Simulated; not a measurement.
## AgAu3: an electron-density study

Space group I4/mmm; the calculation finds a residual pressure of about −5 GPa at this fixed cell. The cell comes from a database of computed structures, not from a measurement.

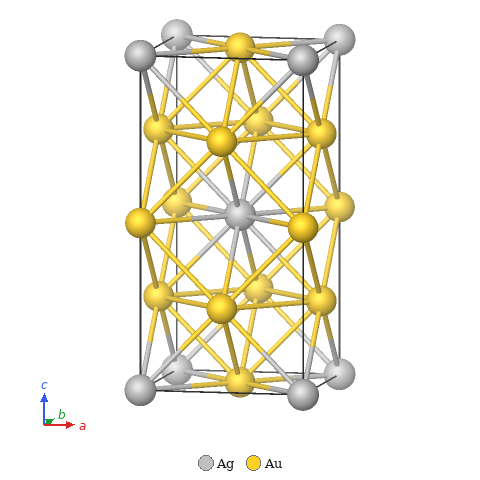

The conventional cell.

Input file:

```
crystal:
  lattice:
    - [-2.05247891, 2.05247891, 4.15439272]
    - [2.05247891, -2.05247891, 4.15439272]
    - [2.05247891, 2.05247891, -4.15439272]
  atoms:
    - { symbol: Ag, position: [0.0, 0.0, 0.0] }
    - { symbol: Au, position: [0.75, 0.25, 0.5] }
    - { symbol: Au, position: [0.25, 0.75, 0.5] }
    - { symbol: Au, position: [0.5, 0.5, 0.0] }
basis:
  ecutwfc: 420
  fft_grid_basis: typed
kpoints:
  mp_grid: { grid: [12, 12, 12] }
hamiltonian:
  xc: pbesol
scf:
  occupations: { method: gaussian, width: 0.05 }
output:
  forces: true
  stress: true
  eigenvalues: true
  bader: true
  write_density: true
  volumetric_format: npy
  elf: true
```

Launched as:

```sh
dft run input.yaml --threads 2 --pin off --max-ram 5120MiB --backend cpu --events-out ev --progress --plain --runs-dir out
```

The picture shows the conventional cell (a = 4.10 Å, b = 4.10 Å, c = 8.31 Å, α = 90.00°, β = 90.00°, γ = 90.00°).

Theory: DFT PBEsol, scalar-relativistic, plane waves, PAW.

Core electrons are frozen (PAW), so the maps are meaningful between the atoms, not at the nuclei.

Part 1: Bonding charge

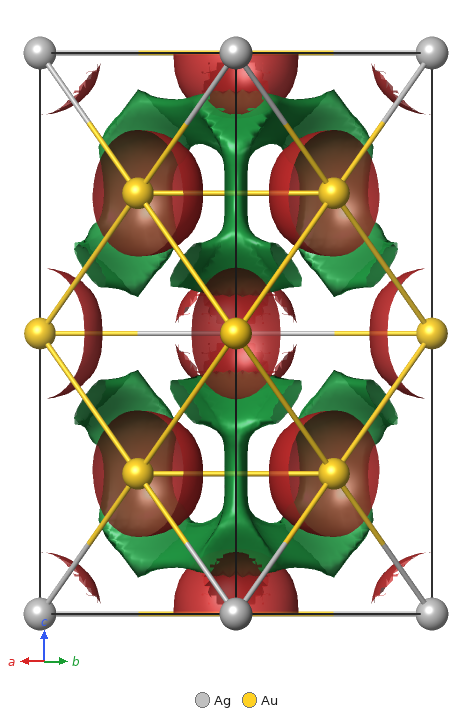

Bonding charge density, ρ(crystal) − Σ ρ(neutral atoms): green surfaces at +0.03 and red ones at −0.03 e/Å³, in the conventional cell seen along [110] (the regions close to the nuclei are left out). Cores are masked to 0.9 Å (Ag) and 0.9 Å (Au).

Where does charge go when the atoms form this crystal?

Ag–Au (2.90 Å): Δρ is +0.03 e/Å³ at the midpoint.
Au–Au (2.90 Å): Δρ is +0.04 e/Å³ at the midpoint.
Over the whole cell, outside the masked cores, the largest gain, 0.04 e/Å³, lies 1.5 Å from a gold nucleus, and the largest loss lies at the edge of the masked core of Au.
In all about 0.25 e an atom is rearranged against the free atoms.
Bader charges: Ag +0.26 and Au −0.09 e. Among metals such charges hang on how the charge between the atoms is shared out.

Part 2: One group of states

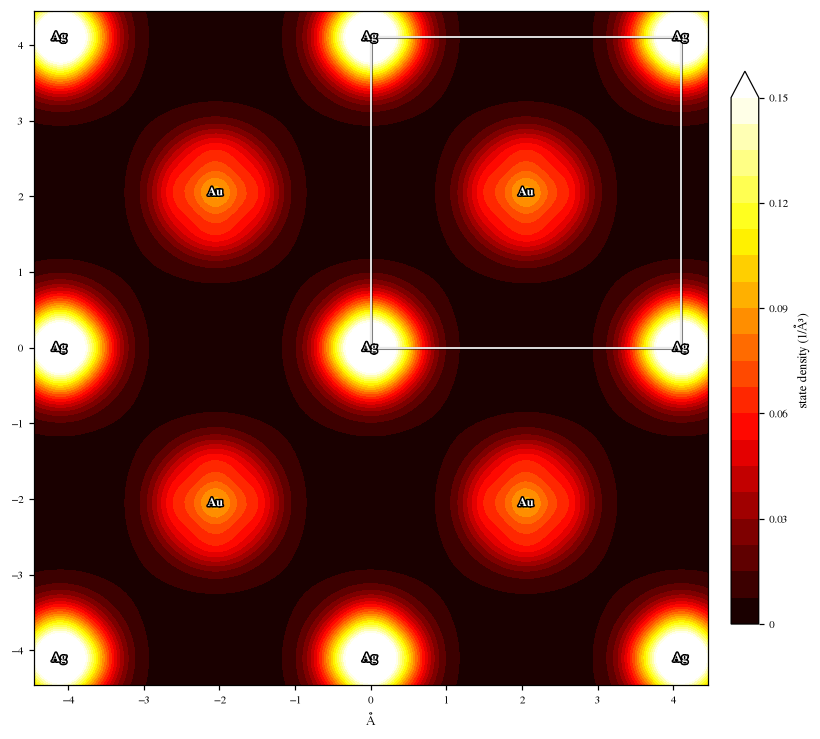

*Density of the Kohn–Sham states from −6.1 to −3.0 eV about the Fermi level (the middle third of the occupied valence band), scaled to one electron a cell: a map on the (001) plane of the conventional cell.*

Describe these states.

Löwdin projections on the PAW files' atomic orbitals give Au 5d (70 %) and Ag 4d (25 %). In space (atomic cells sized by Bader volumes) the density divides as Au about 70 % and Ag about 30 %.

Part 3: Change of volume

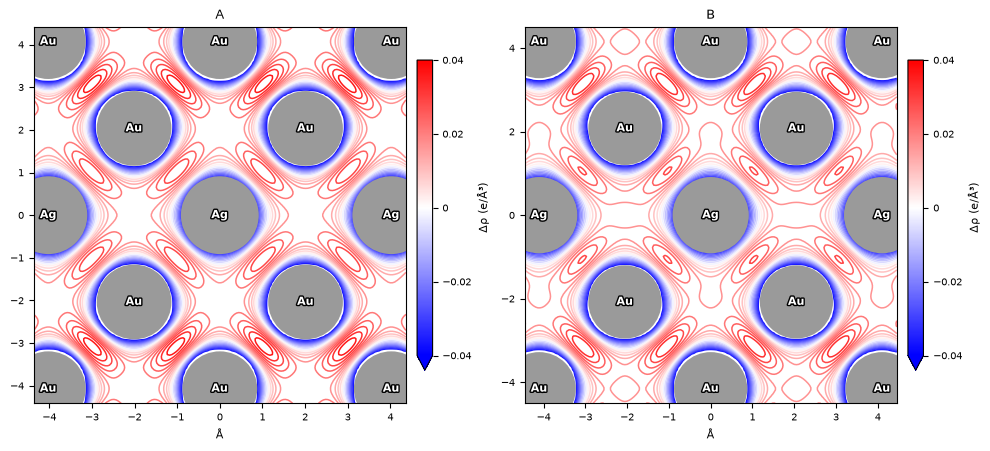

AgAu3: deformation density on the (100) plane of the conventional cell at two volumes, with the same fractional coordinates and one colour scale. Grey discs cover the cores. Panel A has 94 % of the volume of panel B.

What changes between the database cell and the scaled one?

From B to A, Ag–Au goes from 2.90 to 2.84 Å, and Δρ at its midpoint from +0.029 to +0.031 e/Å³.
- From B to A, Au–Au goes from 2.90 to 2.84 Å, and Δρ at its midpoint from +0.039 to +0.042 e/Å³.
- The pressure is −5.1 GPa in B and 4.5 GPa in A.
- The rearranged charge is 0.25 e an atom in B and 0.26 e in A.

Part 4: Taking out a sublattice

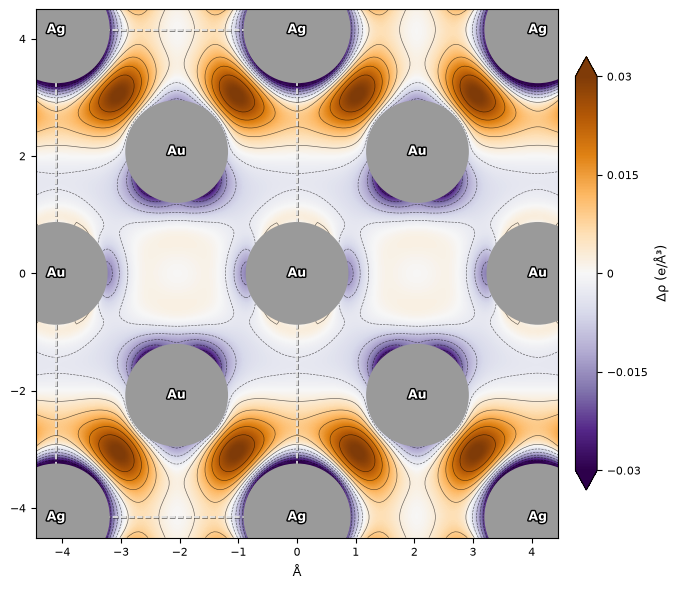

Density of the crystal less the densities of its Ag sublattice and of the rest (Au), each computed alone with the atoms in place (the rest without spin, the Ag sublattice without): a map on the (100) plane of the conventional cell, with grey discs over the atomic cores. Cores are masked to 0.9 Å (Ag) and 0.9 Å (Au).

Which way does charge flow, and where does it go?

Over the whole cell, outside the masked cores, the largest gain, 0.03 e/Å³, lies 1.4 Å from a gold nucleus and 1.5 Å from a silver one, and the largest loss lies at the edge of the masked core of Ag.
- About 0.4 e is rearranged for each Ag atom.
- By Bader's partition Ag carries +0.26 e, so it gives electrons to the rest. Among metals such charges hang on how the charge between the atoms is shared out.

What is E(crystal) − E(Ag sublattice) − E(rest) for each Ag atom?

E(crystal) − E(Ag sublattice) − E(rest) is −3.7 eV for each Ag atom (negative: bound). The references are the frozen sublattices, not the elements, so this isn't a formation energy. A moment in a sublattice run without spin would make it less negative.

Part 5: Putting it together

The two pressures give a mean stiffness −ΔP/Δln V of about 156 GPa over this range, with the atoms held at their fractional positions.

Run times: 25 s (base cell), 11 s (state densities), 23 s (scaled cell), 12 s (the rest) and 4.4 s (sublattice Ag), on 2 threads of Arm Neoverse V2, on a shared host.
